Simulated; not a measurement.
# CdH3NS: single points with varied inputs, part 2 of 2

Gaussian basis; the settings change from run to run.

## (7) SPW92/def2-TZVPP

Set apart from the defaults: atoms shaken by 0.08 Å.

Contents of in.yaml:

```yaml
crystal:
  periodic: [false, false, false]
  atoms:
    - {symbol: N, position_ang: [-0.927793, -0.292710, -1.440250]}
    - {symbol: Cd, position_ang: [-0.003058, 0.391270, 0.277713]}
    - {symbol: S, position_ang: [0.907930, 1.348940, 2.168482]}
    - {symbol: H, position_ang: [-1.474755, -1.177942, -1.125224]}
    - {symbol: H, position_ang: [-0.444083, -0.308602, -2.289737]}
    - {symbol: H, position_ang: [1.845822, 0.156257, 2.404450]}
basis:
  gaussian: {orbitals: def2-TZVPP}
hamiltonian: {xc: {name: SPW92}}
output: {forces: true}
```

Started as:

```console
$ dft run in.yaml --threads 4 --pin off --events-out ev --progress --plain --max-ram 10444MiB
```

Standard output:

```text
Functional definition: SPW92
  name "SPW92"
  cite "Dirac, Proc. Camb. Phil. Soc. 26, 376 (1930) doi:10.1017/S0305004100016108"
  cite "Slater, Phys. Rev. 81, 385 (1951) doi:10.1103/PhysRev.81.385"
  cite "Perdew & Wang, Phys. Rev. B 45, 13244 (1992) doi:10.1103/PhysRevB.45.13244"
  exchange = slater_x
  correlation = pw_c
998 factors; their error is unknown
mean field evaluation 1: about -16868.2276 eV, gradient 8.6e1 eV
mean field evaluation 2: about -16774.9239 eV, gradient 1.7e2 eV
mean field evaluation 4: about -16880.7630 eV, gradient 3.0e1 eV
mean field evaluation 8: about -16882.8998 eV, gradient 3.6e-1 eV
mean field evaluation 16: about -16882.8939 eV, gradient 4.0e-3 eV
mean field -16882.89385900 eV, -620.4349056819 hartree, gradient 1.0e-5 eV, S^2 0.000000; 0 other end points of the search recorded, 0 dependent functions left out
the calculation of the forces begins
reference -16882.89389612 eV, -620.4349070460 hartree; 23, 23 occupied and 148, 148 virtual orbitals, 998 factors
Total energy: -16882.89389612 eV, -620.4349070460 hartree
Atom 0 at    -0.927793    -0.292710    -1.440250 Å, force    -1.930062    -0.774690     4.279967 eV/Å
Atom 1 at    -0.003058     0.391270     0.277713 Å, force    -0.287085    -0.247285    -1.126656 eV/Å
Atom 2 at     0.907930     1.348940     2.168482 Å, force     1.585429    -2.264602     0.292130 eV/Å
Atom 3 at    -1.474755    -1.177942    -1.125224 Å, force     1.358168     1.692377    -1.368065 eV/Å
Atom 4 at    -0.444083    -0.308602    -2.289737 Å, force     1.001136    -0.568736    -1.608229 eV/Å
Atom 5 at     1.845822     0.156257     2.404450 Å, force    -1.727586     2.162936    -0.469146 eV/Å
Dipole moment:     0.085231    -0.365372    -0.142380 e Å
```

Run time: 0.8 s. Hardware: 4 threads of Arm Neoverse V2, shared host.

Largest force 4.759 eV/Å, dipole 1.93 D.

## (8) r2SCAN/def2-mTZVP

Set apart from the defaults: the search for lower states set to light.

Contents of in.yaml:

```yaml
crystal:
  periodic: [false, false, false]
  atoms:
    - {symbol: N, position_ang: [-1.001642, -0.254186, -1.361683]}
    - {symbol: Cd, position_ang: [-0.006322, 0.342415, 0.281217]}
    - {symbol: S, position_ang: [1.009618, 1.218199, 2.185102]}
    - {symbol: H, position_ang: [-1.472223, -1.142565, -1.235750]}
    - {symbol: H, position_ang: [-0.399698, -0.356573, -2.170258]}
    - {symbol: H, position_ang: [1.870277, 0.192710, 2.301373]}
basis:
  gaussian: {orbitals: def2-mTZVP}
hamiltonian: {xc: {name: r2SCAN}}
scf: {lower_state_search: light}
output: {forces: true}
```

Launched as before.

Standard output:

```text
Functional definition: r2SCAN
  name "r2SCAN"
  cite "Furness, Kaplan, Ning, Perdew & Sun, J. Phys. Chem. Lett. 11, 8208 (2020) doi:10.1021/acs.jpclett.0c02405"
  cite "Furness, Kaplan, Ning, Perdew & Sun, J. Phys. Chem. Lett. 11, 9248 (2020) doi:10.1021/acs.jpclett.0c03077"
  parent r2scan
  parameter k0 = 0.174
  parameter k1 = 0.065
  parameter a1 = 4.9479
  exchange = r2scan_x(k0 = k0, k1 = k1, a1 = a1)
  correlation = r2scan_c
865 factors; their error is unknown
mean field evaluation 1: about -16929.1200 eV, gradient 7.5e1 eV
mean field evaluation 2: about -16861.8990 eV, gradient 1.5e2 eV
mean field evaluation 4: about -16939.3608 eV, gradient 2.1e1 eV
mean field evaluation 8: about -16940.6362 eV, gradient 1.1e-1 eV
mean field evaluation 16: about -16940.6108 eV, gradient 7.1e-4 eV
mean field -16940.61083555 eV, -622.5559654482 hartree, gradient 8.8e-5 eV, S^2 0.000000; 0 other end points of the search recorded, 0 dependent functions left out
the calculation of the forces begins
reference -16940.61084757 eV, -622.5559658898 hartree; 23, 23 occupied and 60, 60 virtual orbitals, 865 factors
Total energy: -16940.61084757 eV, -622.5559658898 hartree
Atom 0 at    -1.001642    -0.254186    -1.361683 Å, force    -0.120833     0.192924     0.018227 eV/Å
Atom 1 at    -0.006322     0.342415     0.281217 Å, force     0.000989    -0.062057    -0.047817 eV/Å
Atom 2 at     1.009618     1.218199     2.185102 Å, force    -0.139919     0.321165     0.110483 eV/Å
Atom 3 at    -1.472223    -1.142565    -1.235750 Å, force    -0.066156    -0.170731     0.025637 eV/Å
Atom 4 at    -0.399698    -0.356573    -2.170258 Å, force     0.117368    -0.034308    -0.136326 eV/Å
Atom 5 at     1.870277     0.192710     2.301373 Å, force     0.208551    -0.246993     0.029796 eV/Å
Dipole moment:     0.128540    -0.464139    -0.244718 e Å
```

Wall time 1.4 s (4 threads of Arm Neoverse V2, shared host).

Largest force 0.367 eV/Å, dipole 2.59 D.

## (9) wPBEh/def2-TZVPP

Set apart from the defaults: multiplicity 3.

in.yaml: that of step 8 with these lines changed.

```diff
@@ -10,5 +10,5 @@
 basis:
-  gaussian: {orbitals: def2-mTZVP}
-hamiltonian: {xc: {name: r2SCAN}}
-scf: {lower_state_search: light}
+  gaussian: {orbitals: def2-TZVPP}
+magnetization: {spin_polarized: true, initial_magnetization: 2}
+hamiltonian: {xc: {name: wPBEh}}
 output: {forces: true}
```

Same command.

Standard output:

```text
Functional definition: wPBEh
  name "wPBEh"
  cite "Heyd, Scuseria & Ernzerhof, J. Chem. Phys. 118, 8207 (2003) doi:10.1063/1.1564060"
  cite "Krukau, Vydrov, Izmaylov & Scuseria, J. Chem. Phys. 125, 224106 (2006) doi:10.1063/1.2404663"
  cite "Heyd & Scuseria, J. Chem. Phys. 120, 7274 (2004) doi:10.1063/1.1668634"
  cite "Ernzerhof & Perdew, J. Chem. Phys. 109, 3313 (1998) doi:10.1063/1.476928"
  cite "Perdew, Burke & Ernzerhof, Phys. Rev. Lett. 77, 3865 (1996) doi:10.1103/PhysRevLett.77.3865"
  parent pbe
  parameter a = 0.25
  parameter omega = 0.11/bohr
  exchange = wpbe_x - a*pbe_x_sr(omega) + a*exact_x_sr(omega)
  correlation = pbe_c
1056 factors; their error is unknown
82 factors; integrals over basis functions are off by at most 9.9e-7 eV
mean field evaluation 1: about -16920.3223 eV, gradient 5.1e1 eV
mean field evaluation 2: about -16814.1795 eV, gradient 1.2e2 eV
mean field evaluation 4: about -16926.5235 eV, gradient 3.0e1 eV
mean field evaluation 8: about -16931.8782 eV, gradient 1.4e0 eV
mean field evaluation 16: about -16931.9788 eV, gradient 4.9e-2 eV
mean field evaluation 32: about -16931.9794 eV, gradient 3.0e-5 eV
mean field evaluation 64: about -16931.0395 eV, gradient 6.1e0 eV
mean field -16931.97936079 eV, -622.2387646010 hartree, gradient 4.2e-6 eV, S^2 2.006692; 8 other end points of the search recorded, 0 dependent functions left out
the calculation of the forces begins
reference -16931.97940519 eV, -622.2387662330 hartree; 24, 22 occupied and 147, 149 virtual orbitals, 1056 factors
Total energy: -16931.97940519 eV, -622.2387662330 hartree
Atom 0 at    -1.001642    -0.254186    -1.361683 Å, force    -1.156829    -0.866297    -1.960400 eV/Å
Atom 1 at    -0.006322     0.342415     0.281217 Å, force     1.274442     0.506344     1.687505 eV/Å
Atom 2 at     1.009618     1.218199     2.185102 Å, force     0.593913     0.693248     1.448369 eV/Å
Atom 3 at    -1.472223    -1.142565    -1.235750 Å, force    -0.780913    -0.451398    -0.218200 eV/Å
Atom 4 at    -0.399698    -0.356573    -2.170258 Å, force     0.102419     0.064572    -0.859916 eV/Å
Atom 5 at     1.870277     0.192710     2.301373 Å, force    -0.033032     0.053531    -0.097358 eV/Å
Dipole moment:    -0.412497    -0.308573    -0.762286 e Å
```

Wall time 17 s (4 threads of Arm Neoverse V2, shared host); peak memory 0.69 GiB.

Largest force 2.436 eV/Å, dipole 4.42 D, ⟨S²⟩ 2.007.

## (10) RPA/x2c-TZVPPall

Options: unrestricted orbitals.

in.yaml: that of step 9 with these lines changed.

```diff
@@ -10,5 +10,5 @@
 basis:
-  gaussian: {orbitals: def2-TZVPP}
-magnetization: {spin_polarized: true, initial_magnetization: 2}
-hamiltonian: {xc: {name: wPBEh}}
-output: {forces: true}
+  gaussian: {orbitals: x2c-TZVPPall}
+magnetization: {spin_polarized: true, initial_magnetization: 0}
+hamiltonian: {xc: {name: PBE0}}
+correlation: {method: rpa}
```

Launched as before.

Standard output:

```text
Functional definition: PBE0
  name "PBE0"
  cite "Adamo & Barone, J. Chem. Phys. 110, 6158 (1999) doi:10.1063/1.478522"
  cite "Perdew, Burke & Ernzerhof, Phys. Rev. Lett. 77, 3865 (1996) doi:10.1103/PhysRevLett.77.3865"
  parent pbe
  parameter a = 0.25
  parameter kappa = 0.804
  parameter beta = 0.06672455060314922
  exchange = (1 - a)*pbe_x(kappa = kappa, mu = beta*pi^2/3) + a*exact_x
  correlation = pbe_c(beta = beta)
1235 factors; integrals over basis functions are off by at most 1.0e-3 eV
mean field evaluation 1: about -164604.8623 eV, gradient 4.7e1 eV
mean field evaluation 2: about -164604.9182 eV, gradient 4.7e1 eV
mean field evaluation 4: about -164612.5922 eV, gradient 1.5e1 eV
mean field evaluation 8: about -164613.7817 eV, gradient 8.4e-1 eV
mean field evaluation 16: about -164613.7845 eV, gradient 2.1e-4 eV
mean field -164613.78450741 eV, -6049.4450014168 hartree, gradient 7.7e-6 eV, S^2 0.000000; 0 other end points of the search recorded, 0 dependent functions left out
20 core orbitals not correlated: weight in the atoms' cores, before any rotation towards them, 1.000 or more for the frozen orbitals, at most 0.000 for the correlated occupied ones
reference -164527.53476973 eV, -6046.2753820190 hartree; 17, 17 occupied and 157, 157 virtual orbitals, 1235 factors
Total energy: -164567.95458888 eV, -6047.7607829755 hartree
Relativity: scalar
```

Wall time 7.5 s (4 threads of Arm Neoverse V2, shared host); peak memory 0.64 GiB.

⟨S²⟩ 0.000.

## (11) The runs in one table

```csv
level,charge,multiplicity,geometry,functions,energy (eV),time
wB97X-V/def2-mTZVPP,-1,2,relaxed,99,-16937.220,70 s
PBE-QIDH/def2-mTZVPP,0,1,relaxed,99,-16953.123,0.8 s
wPBEh/def2-TZVPP,1,2,relaxed,171,-16927.124,8 s
BHLYP/def2-SVPD,0,1,relaxed,105,-16931.454,1.2 s
wB97M-V/def2-TZVP,-1,2,scaled,126,-16937.569,47 s
SPW92/def2-TZVPP,0,1,shaken,171,-16882.894,0.8 s
r2SCAN/def2-mTZVP,0,1,relaxed,83,-16940.611,1.4 s
wPBEh/def2-TZVPP,0,3,relaxed,171,-16931.979,17 s
RPA/x2c-TZVPPall,0,1,relaxed,194,-164567.955,7.5 s
```

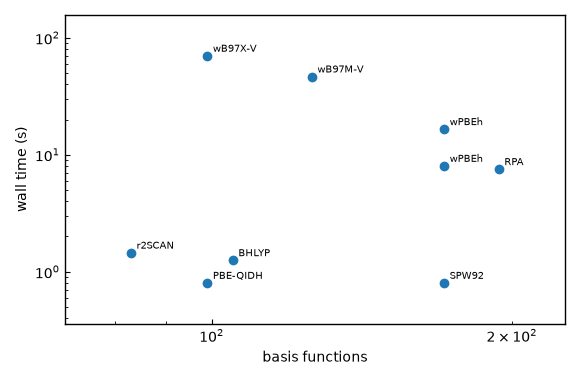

Wall time against the number of basis functions (shared host).

## (12) Outcome

The summary covers parts 1 to 2.

```
                                         quantity                        value
                                             runs                            9
                                         quickest  PBE-QIDH/def2-mTZVPP, 0.8 s
                                          slowest    wB97X-V/def2-mTZVPP, 70 s
spread of total energies, same state and geometry                  147636.5 eV
                  dipole, same state and geometry               2.21 to 2.59 D
```

What this shows: wB97X-V/def2-mTZVPP took 88 times as long as PBE-QIDH/def2-mTZVPP. The jobs differ in tasks and options as well as level. Total energies at one charge and spin differ by 147637 eV between levels, so only differences within one level mean anything. Some of these runs are scalar-relativistic and others not, which shifts the totals of all-electron atoms past neon by eV; core potentials, where a basis has them, take the core out of the total altogether. At the PBE0-D4/def2-TZVP geometry and in the same state, runs without warnings or point charges leave forces up to 0.40 eV/Å (BHLYP/def2-SVPD), against 4.8 eV/Å where the atoms were moved.
